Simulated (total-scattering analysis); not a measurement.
# Glassy 63SiO₂–13GeO₂–24Nd₂O₃ (mol %) under pressure

The plot shows four simulated samples of glassy 63SiO₂–13GeO₂–24Nd₂O₃ (mol %) at 300 K that differ in pressure. The method: classical molecular dynamics, Morse and Coulomb pair potential with partial charges (Pedone, Malavasi, Menziani, Cormack and Segre, J. Phys. Chem. B 110, 11780 (2006)). Each curve is an average over some 8 ps. Each sample was melted from a random start and cooled at 200 K/ps.

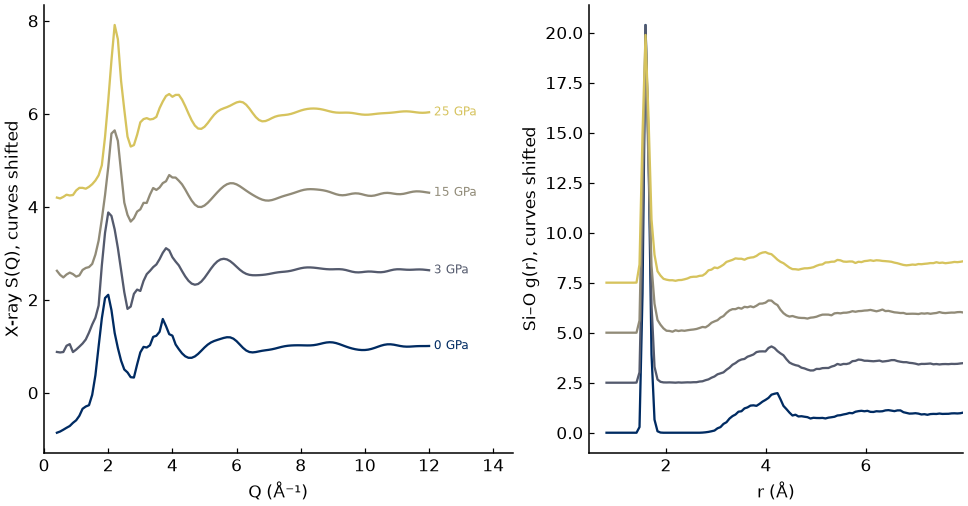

| pressure (GPa) | density (g/cm³) | highest peak of S(Q) (Å⁻¹) | S there | Si–O distance (Å) | O around Si up to 2.1 Å |
| --- | --- | --- | --- | --- | --- |
| 0 | 4.27 | 1.97 | 2.13 | 1.60 | 4.0 |
| 3 | 4.70 | 2.02 | 2.26 | 1.60 | 4.0 |
| 15 | 5.52 | 2.16 | 2.39 | 1.59 | 4.2 |
| 25 | 5.94 | 2.22 | 2.92 | 1.59 | 4.2 |

From 0 GPa to 25 GPa the density rises by 39 %. The highest peak of S(Q) moves out from 1.97 to 2.22 Å⁻¹, since distances shrink. If all of them shrank alike, it would move by a third of the gain in density, to 2.20 Å⁻¹. S(Q) may fall below zero in this (Faber–Ziman) form, because a smooth part from the difference between the atoms, ⟨f²⟩ − ⟨f⟩², is taken off first.

Wall times in the study that this comes from, which may hold more runs than are used here (LAMMPS, Nd82Si109Ge23O387, 601 atoms), all on 1 thread of Arm Neoverse V2, shared host:

| run | wall time |
| --- | --- |
| dynamics of 19608 steps in all | 44 s |
| dynamics of 19607 steps in all | 45 s |
| dynamics of 19621 steps in all | 48 s |
| dynamics of 19610 steps in all | 49 s |
